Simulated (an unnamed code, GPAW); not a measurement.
# Accuracy in the optics of SiS2 (model structure)

Aim: to see which settings the spectrum of SiS2 (model structure) depends on. The structure is a model built here, which may or may not match a known phase. The cell is first relaxed with the unnamed code.

Program: GPAW 26.7.0. Level of theory: DFT, LDA, plane-wave PAW (GPAW data sets), scalar-relativistic, RPA, optical limit. Results are calculated unless marked as measured.

### 1. Starting point

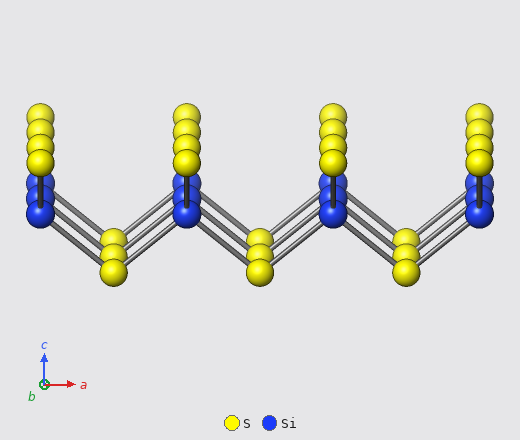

The cell as given, nearly edge on (sulfur yellow, silicon blue). 3×3×1 cells are drawn. Some periodic images of atoms are drawn too.

The cell holds 3 atoms: 2 S and 1 Si. Cell: a = 3.402 Å, b = 3.402 Å, c = 29.282 Å, α = 90.0°, β = 90.0°, γ = 90.0°. All Ge replaced by Si in a single layer of GeS2. Vacuum lies along c. The height across the vacuum is the one that the program set for its solve, not the one typed.

### 2. Relaxation

Spectra hang on bond lengths, so the cell is first brought to its minimum.

This step: DFT, LDA, plane-wave PAW, default files, scalar-relativistic, relaxation (unnamed code).

Contents of input.yaml:

```yaml
crystal:
  lattice:
    - [3.40175097, 0.0, 0.0]
    - [0.0, 3.40175097, 0.0]
    - [0.0, 0.0, 18.80997154]
  atoms:
    - { symbol: S, position: [0.0, 0.0, 0.57286028] }
    - { symbol: S, position: [0.5, 0.5, 0.42713972] }
    - { symbol: Si, position: [0.0, 0.5, 0.5] }
  periodic: [true, true, false]
kpoints:
  mp_grid: { grid: [7, 7, 1] }
scf:
  occupations: { method: fermi_dirac, width: 0.05 }
hamiltonian:
  xc: lda
output:
  forces: true
  stress: true
relax:
  f_tol: 0.02
  max_steps: 50
  cell: {}
```

Started as:

```
dft run input.yaml --threads 1 --pin off --max-ram 4096MiB --backend cpu --events-out ev --progress --plain --runs-dir out
```

Numbers of over 12 decimals in the logs are rounded to 6 here.

Log:

```text
[...]
--- Relaxed structure (4 steps of the walk, 4 accepted, 1 SCFs on fresh bases) ---
  F+E_penalty+E_count = -2349.37615344 eV   max|allowed force component| = 1.527e-2 eV/Å   (the final SCF, on the basis selected at the relaxed cell)
  cell:  # Å, volume = 322.9574 Å³
    - [3.321026, 0, 0]
    - [0, 3.321026, 0.0]
    - [0, 0.0, 29.281999]
  atoms:
    - { symbol: S, position: [0, 0, 0.367166] }
    - { symbol: S, position: [0.5, 0.5, 0.275207] }
    - { symbol: Si, position: [0, 0.5, 0.321187] }
[key lines of the parts left out:]
SCF converged after 6 iterations
Free energy (F): -2349.376153 eV
Fermi energy:    -4.858008 eV
P = ½ c Tr σ = -0.0213 N/m
```

Wall time 13 s (1 thread of Arm Neoverse V2, shared host); peak memory 0.36 GiB.

With the open boundary the program solves in a cell lengthened to 29.3 Å along the normal; volumes below are of that cell.

The steps of the relaxation:

| step | energy less that of the first step (eV) | largest force component (eV/Å) | volume (Å³) |
| --- | --- | --- | --- |
| 1 | 0.0000 | 0.6641 | 338.85 |
| 2 | -0.0590 | 0.2421 | 329.14 |
| 3 | -0.0691 | 0.0077 | 321.46 |
| 4 | -0.0693 | 0.0152 | 322.96 |
| 5* | -0.0690 | 0.0153 | 322.96 |

Relaxation steps marked * repeat the geometry before them on a plane-wave basis chosen anew for their cell, so energy and pressure can jump there.

Forces are held to the 8 operations that the run works with; a distortion that breaks them can't arise in this run.

| cell as run | before | after | change |
| --- | --- | --- | --- |
| a (Å) | 3.402 | 3.321 | -2.4 % |
| b (Å) | 3.402 | 3.321 | -2.4 % |

The atoms that moved most (Å, along periodic axes as changes of fractional coordinates times the final cell, across vacuum about the mean position):

| atom | dx | dy | dz | length |
| --- | --- | --- | --- | --- |
| S1 | 0.000 | 0.000 | -0.024 | 0.024 |
| S2 | 0.000 | 0.000 | 0.024 | 0.024 |

Final coordinates:

```xyz
3
Lattice="3.3210 0.0000 0.0000 0.0000 3.3210 0.0000 0.0000 0.0000 29.2820" Properties=species:S:1:pos:R:3
S     0.0000    0.0000   10.7514
S     1.6605    1.6605    8.0586
Si    0.0000    1.6605    9.4050
```

The relaxation ends with a largest force component of 0.015 eV/Å.

### 3. Ground state

The self-consistent density comes first; it also tells whether there is a gap, which decides the occupations and the need for a Drude term.

This step: DFT, LDA, plane-wave PAW (GPAW data sets), scalar-relativistic, ground state (GPAW 26.7.0).

The cell differs from the one that the last finished run ended in (c 29.282 → 18.810 Å).

Contents of gs.py:

```python
from ase import Atoms
from ase.dft.bandgap import bandgap
from gpaw import GPAW, PW, FermiDirac

atoms = Atoms(['S', 'S', 'Si'],
              cell=[[3.321025982000, 0.000000000000, 0.000000000000],
                    [0.000000000000, 3.321025982000, 0.000000000000],
                    [0.000000000000, 0.000000000000, 18.809971540000]],
              scaled_positions=[[1.000000000000, 0.000000000000, 0.571577754700],
                                [0.500000000000, 0.500000000000, 0.428422245300],
                                [1.000000000000, 0.500000000000, 0.500000000000]],
              pbc=[True, True, False])
atoms.calc = GPAW(mode=PW(450), xc='LDA', kpts={'size': (7, 7, 1), 'gamma': True},
                  occupations=FermiDirac(0.05), maxiter=150, txt='gs.txt')
print('energy (eV)', atoms.get_potential_energy())
print('Fermi level (eV)', atoms.calc.get_fermi_level())
print('valence electrons', atoms.calc.get_number_of_electrons())
print('gap (eV)', bandgap(atoms.calc, output=None)[0])
print('direct gap (eV)', bandgap(atoms.calc, direct=True, output=None)[0])
atoms.calc.write('gs.gpw')
```

Started as:

```
OMP_NUM_THREADS=1 python gs.py
```

Log:

```text
__  _  _
 | _ |_)|_||  |
 |__||  | ||/\| - 26.7.0

Versions:
  Python: 3.12.14
  ASE:    3.29.0
  Numpy:  2.5.5
  Scipy:  1.18.1
  Libxc:  7.0.0

Input parameters:
  mode=PW(ecut=450.000000),
  kpts=MonkhorstPack(size=(7, 7, 1), gamma=True),
  maxiter=150,
  occupations=Occupations(name='fermi-dirac', width=0.05, fixmagmom=False),
  xc=XC(name='LDA')

Diagonalizing LCAO Hamiltonian
Converting LCAO to pw mode
[...]
|         10 |         3.646 |     0.000 |
|         11 |         3.646 |     0.000 |

Gap: 1.556 eV
Transition (v -> c):
  (s=0, k=3, n=7, [0.00, 0.43, 0.00]) -> (s=0, k=0, n=8, [0.00, 0.00, 0.00])
Direct/indirect transitions are different
Direct gap: 2.107 eV
Transition at: (s=0, k=0, n=7, [0.00, 0.00, 0.00])
vacuum-level: 3.022  # V

--- standard output ---
energy (eV) -16.917081
Fermi level (eV) -1.836518
valence electrons 16.0
gap (eV) 1.555995
direct gap (eV) 2.107135
[key lines of the parts left out:]
Converged in 11 steps
Free energy:     -16.917081
dipole moment: (-17.824790, -10.631055, -0.000010)  # |e|*Ang
```

Read-outs, printed or worked out from the files:

- energy: -16.92 eV
- Fermi energy: -1.837 eV
- gap on the k-mesh: 1.556 eV
- direct gap on the mesh: 2.107 eV
- electrons: 16

There is a gap, 1.56 eV on this mesh (points off the mesh can give less), so no carriers' term is needed.

### 4. Bands for the response

At the fixed density, many empty bands are solved on the mesh of the response, since the spectrum sums over them.

This step: DFT, LDA, plane-wave PAW (GPAW data sets), scalar-relativistic, bands at fixed density (GPAW 26.7.0).

Contents of nscf.py:

```python
from ase.dft.bandgap import bandgap
from gpaw import GPAW, FermiDirac

calc = GPAW('gs.gpw').fixed_density(kpts={'size': (20, 20, 1), 'gamma': True}, nbands=50, convergence={'bands': 44},
                                    occupations=FermiDirac(0.001), txt='nscf.txt')
print('gap (eV)', bandgap(calc, output=None)[0])
print('direct gap (eV)', bandgap(calc, direct=True, output=None)[0])
print('top band over the Fermi level (eV)', min(calc.get_eigenvalues(kpt=k)[43] for k in range(len(calc.get_ibz_k_points()))) - calc.get_fermi_level())
calc.write('full.gpw', mode='all')
```

Started as:

```
OMP_NUM_THREADS=1 python nscf.py
```

Log:

```text
Diagonalizing LCAO Hamiltonian
Converting LCAO to pw mode
convergence criteria:
- Maximum integral of absolute [eigenst]ate change: 4e-08 eV^2 / valence electron
maximum number of iterations: 150

SCF iterations
|iter     |      energy | eigst |  dens |
|iter:   1||             | +3.64 |       |
|iter:   2||             | +2.27 |       |
|iter:   3||             | +1.24 |       |
[...]
|iter:  14||             | -6.57 |       |
|iter:  15||             | -7.05 |       |
|iter:  16||             | -7.42c|       |
SCF steps: 16
  __  _  _
 | _ |_)|_||  |
 |__||  | ||/\| - 26.7.0

Versions:
  Python: 3.12.14
  ASE:    3.29.0
  Numpy:  2.5.5
  Scipy:  1.18.1
  Libxc:  7.0.0

Input parameters:
  mode=PW(ecut=450.000000),
  convergence={'bands': 44},
  gpts=array([18, 18, 96]),
  kpts=MonkhorstPack(size=(20, 20, 1), gamma=True),
  maxiter=150,
  nbands=50,
  occupations=Occupations(name='fermi-dirac', width=0.001, fixmagmom=False),
  parallel={},
  xc=XC(name='LDA')

--- standard output ---
gap (eV) 1.521483
direct gap (eV) 2.107135
top band over the Fermi level (eV) 16.627279
```

This step gave:

- gap on the k-mesh: 1.521 eV

### 5. Dielectric function, RPA

Transitions between filled and empty bands, summed over the zone, give the optical response, so mesh, band count and broadening shape it.

The induced potential is part of this response.

This step: DFT, LDA, plane-wave PAW (GPAW data sets), scalar-relativistic, RPA, optical limit (GPAW 26.7.0).

Contents of df.py:

```python
from gpaw.response.df import DielectricFunction

df = DielectricFunction('full.gpw', frequencies={'type': 'nonlinear', 'domega0': 0.03, 'omega2': 8},
                        ecut=30,
                        eta=0.05,
                        nbands=44,
                        truncation='2D',
                        txt='df.txt')
for direction in ['x', 'z']:
    df.get_polarizability(xc='RPA', direction=direction, filename=f'df_{direction}.csv')
```

Started as:

```
OMP_NUM_THREADS=1 python df.py
```

Log:

```text
Using integrator: PointIntegrator
NonLinearFrequencyDescriptor(from 0.000 to 35.755 eV, 419 points)
Nonperiodic BCs:  [False False  True]
Using integrator: PointIntegrator
NonLinearFrequencyDescriptor(from 0.000 to 35.755 eV, 419 points)
Nonperiodic BCs:  [False False  True]

Calculating chi0 body with:
    Ground state adapter containing:
    Number of spins: 1
    Number of kpoints: 400
    Number of irreducible kpoints: 121
    Number of completely occupied states: 8
    Number of partially occupied states: 8

    Linear response parametrization:
    q_c: [0.0, 0.0, 0.0]
[...]
Calculating chi0 optical extensions with:
    Ground state adapter containing:
    Number of spins: 1
    Number of kpoints: 400
    Number of irreducible kpoints: 121
    Number of completely occupied states: 8
    Number of partially occupied states: 8

    Linear response parametrization:
    Number of frequency points: 419
    Planewave cutoff: 30.0
    Number of bands: 44
    Number of planewaves: 89
    Broadening (eta): 0.05
Integrating chi0 head and wings.

Symmetries of q_c:
    Direct symmetries (Uq -> q): 4
    Indirect symmetries (TUq -> q): 4
In total 8 allowed symmetries.

121 groups of equivalent kpoints. 69.75% reduction.

Integral kind: spectral function wings
```

This step gave:

* static polarisability along x: 1.921 Å

The absorbance of the free sheet, E ∥ x has structure finer than the step of the table below, so its rows give means over 1 eV, whole bins alone (the curve runs from 0 to 16.5 eV). Peaks (eV: height): 5.5: 21.7, 5.9: 27.0, 6.9: 13.0, 8.1: 13.1, 8.8: 13.4.

Sum at mesh points, not converged in k; values under the direct gap are tails of Lorentzian lines. Table of absorbance of the free sheet, E ∥ x by photon energy; means over each step:

| photon energy (eV) | absorbance of the free sheet, E ∥ x (%) |
| --- | --- |
| 1 | 0.00369 |
| 2 | 0.0465 |
| 3 | 0.224 |
| 4 | 0.778 |
| 5 | 7.94 |
| 6 | 16.1 |
| 7 | 9.03 |
| 8 | 10.9 |
| 9 | 11.3 |
| 10 | 9.07 |
| 11 | 7.46 |
| 12 | 6.49 |
| 13 | 4.95 |
| 14 | 4.02 |
| 15 | 3.21 |
| 16 | 2.46 |

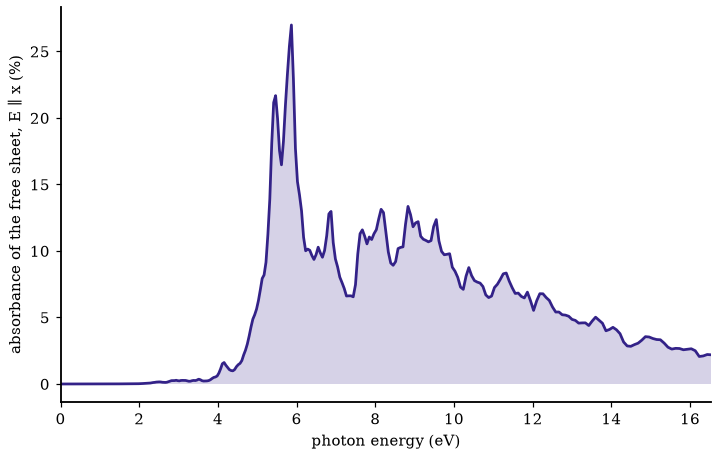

Absorbance of the free sheet, E ∥ x against photon energy.

### 6. Broadening, 0.5 eV

The broadening is typed; it stands in for lifetimes and for the finite mesh, and it sets peak heights.

Contents of df.py:

```python
from gpaw.response.df import DielectricFunction

df = DielectricFunction('full.gpw', frequencies={'type': 'nonlinear', 'domega0': 0.03, 'omega2': 8},
                        ecut=30,
                        eta=0.5,
                        nbands=44,
                        truncation='2D',
                        txt='df.txt')
for direction in ['x']:
    df.get_polarizability(xc='RPA', direction=direction, filename=f'df_{direction}.csv')
```

Started as:

```
OMP_NUM_THREADS=1 python df.py
```

Log:

```text
Using integrator: PointIntegrator
NonLinearFrequencyDescriptor(from 0.000 to 35.755 eV, 419 points)
Nonperiodic BCs:  [False False  True]
Using integrator: PointIntegrator
NonLinearFrequencyDescriptor(from 0.000 to 35.755 eV, 419 points)
Nonperiodic BCs:  [False False  True]

Calculating chi0 body with:
    Ground state adapter containing:
    Number of spins: 1
    Number of kpoints: 400
    Number of irreducible kpoints: 121
    Number of completely occupied states: 8
    Number of partially occupied states: 8

    Linear response parametrization:
    q_c: [0.0, 0.0, 0.0]
[...]
Calculating chi0 optical extensions with:
    Ground state adapter containing:
    Number of spins: 1
    Number of kpoints: 400
    Number of irreducible kpoints: 121
    Number of completely occupied states: 8
    Number of partially occupied states: 8

    Linear response parametrization:
    Number of frequency points: 419
    Planewave cutoff: 30.0
    Number of bands: 44
    Number of planewaves: 89
    Broadening (eta): 0.5
Integrating chi0 head and wings.

Symmetries of q_c:
    Direct symmetries (Uq -> q): 4
    Indirect symmetries (TUq -> q): 4
In total 8 allowed symmetries.

121 groups of equivalent kpoints. 69.75% reduction.

Integral kind: spectral function wings
```

This step gave:

- static polarisability along x: 1.909 Å
- strongest absorbance peak: 5.821 eV
- peak absorbance: 13.57 %

The absorbance of the free sheet has structure finer than the step of the table below, so its rows give means over 1 eV, whole bins alone (the curve runs from 0 to 16.5 eV). Peaks (eV: height): base run 5.5: 21.7, 5.9: 27.0, 6.9: 13.0, 8.1: 13.1, 8.8: 13.4; broadening, 0.5 eV 5.8: 13.6.

The runs together. The absorbance of the free sheet by photon energy; means over each step:

| photon energy (eV) | base run (%) | broadening, 0.5 eV (%) |
| --- | --- | --- |
| 1 | 0.00369 | 0.0358 |
| 2 | 0.0465 | 0.181 |
| 3 | 0.224 | 0.597 |
| 4 | 0.778 | 1.95 |
| 5 | 7.94 | 7.50 |
| 6 | 16.1 | 12.6 |
| 7 | 9.03 | 9.88 |
| 8 | 10.9 | 10.0 |
| 9 | 11.3 | 10.3 |
| 10 | 9.07 | 8.91 |
| 11 | 7.46 | 7.52 |
| 12 | 6.49 | 6.54 |
| 13 | 4.95 | 5.36 |
| 14 | 4.02 | 4.35 |
| 15 | 3.21 | 3.56 |
| 16 | 2.46 | 2.97 |

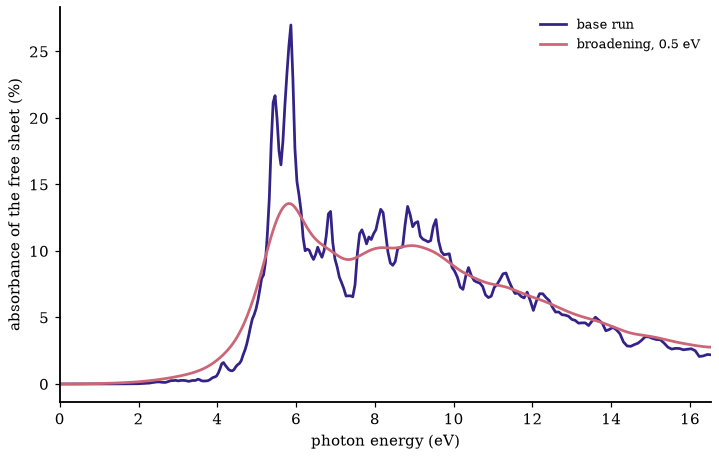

Absorbance of the free sheet, plotted against photon energy.

The static polarisability goes from 1.92 to 1.91 Å.

### 7. Another setting tried

In this try the input is made faulty on purpose, to show what that does.

Edit df.py of step 6 so:

```diff
@@ -4,4 +4,4 @@
                         ecut=30,
-                        eta=0.5,
-                        nbands=44,
+                        eta=0.05,
+                        nbands=9,
                         truncation='2D',
```

Started as:

```
OMP_NUM_THREADS=1 python df.py
```

Log:

```text
Using integrator: PointIntegrator
NonLinearFrequencyDescriptor(from 0.000 to 19.447 eV, 324 points)
Nonperiodic BCs:  [False False  True]
Using integrator: PointIntegrator
NonLinearFrequencyDescriptor(from 0.000 to 19.447 eV, 324 points)
Nonperiodic BCs:  [False False  True]

Calculating chi0 body with:
    Ground state adapter containing:
    Number of spins: 1
    Number of kpoints: 400
    Number of irreducible kpoints: 121
    Number of completely occupied states: 8
    Number of partially occupied states: 8

    Linear response parametrization:
    q_c: [0.0, 0.0, 0.0]
    Number of frequency points: 324
    Planewave cutoff: 30.0
    Number of bands: 9
    Number of planewaves: 89
    Broadening (eta): 0.05

Integrating chi0 body.

Symmetries of q_c:
    Direct symmetries (Uq -> q): 4
    Indirect symmetries (TUq -> q): 4
In total 8 allowed symmetries.

121 groups of equivalent kpoints. 69.75% reduction.

Integral kind: spectral function

Calculating chi0 optical extensions with:
    Ground state adapter containing:
    Number of spins: 1
    Number of kpoints: 400
    Number of irreducible kpoints: 121
    Number of completely occupied states: 8
    Number of partially occupied states: 8

    Linear response parametrization:
    Number of frequency points: 324
    Planewave cutoff: 30.0
    Number of bands: 9
    Number of planewaves: 89
    Broadening (eta): 0.05
Integrating chi0 head and wings.

Symmetries of q_c:
    Direct symmetries (Uq -> q): 4
    Indirect symmetries (TUq -> q): 4
In total 8 allowed symmetries.

121 groups of equivalent kpoints. 69.75% reduction.

Integral kind: spectral function wings
```

The run finished. A setting was moved off its sound value on purpose, so it serves as a test and not as the result.

The fault put into the input: too few bands in the response.

The base run's input doesn't have this fault.

The static polarisability goes from 1.92 to 0.869 Å.

The absorbance of the free sheet has structure finer than the step of the table below, so its rows give means over 1 eV, whole bins alone (the curve runs from 0 to 16.5 eV). Peaks (eV: height): sound run 5.5: 21.7, 5.9: 27.0, 6.9: 13.0, 8.1: 13.1, 8.8: 13.4; this run 5.5: 17.1, 5.9: 25.0, 6.8: 12.2, 8.0: 4.45.

The runs together. Table of absorbance of the free sheet by photon energy; means over each step:

| photon energy (eV) | sound run (%) | this run (%) |
| --- | --- | --- |
| 1 | 0.00369 | 0.00215 |
| 2 | 0.0465 | 0.0375 |
| 3 | 0.224 | 0.0823 |
| 4 | 0.778 | 0.591 |
| 5 | 7.94 | 4.64 |
| 6 | 16.1 | 12.7 |
| 7 | 9.03 | 5.52 |
| 8 | 10.9 | 2.55 |
| 9 | 11.3 | 0.427 |
| 10 | 9.07 | 0.102 |
| 11 | 7.46 | 0.344 |
| 12 | 6.49 | 0.0452 |
| 13 | 4.95 | 0.0222 |
| 14 | 4.02 | 0.0176 |
| 15 | 3.21 | 0.0449 |
| 16 | 2.46 | 0.0646 |

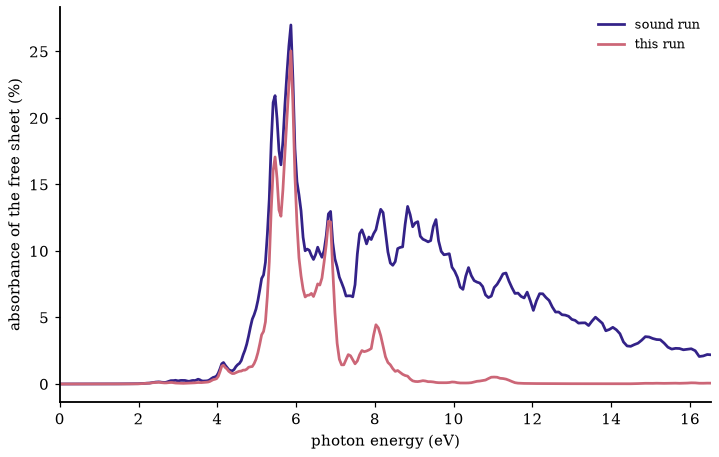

Absorbance of the free sheet, plotted against photon energy.

[end of part 1 of 2]

[Machine, clock and banner lines and Python warnings are left out of the logs.]

[Logs are printed without paths, hosts, clocks, repeated set-up lines and the standing remarks that a program may print on its own settings, such as how far it seeks lower states.]

[Hosts, paths, dates, database ids (printed as entryN), source tags and the programs' standing remarks are cut or masked in the printed files.]
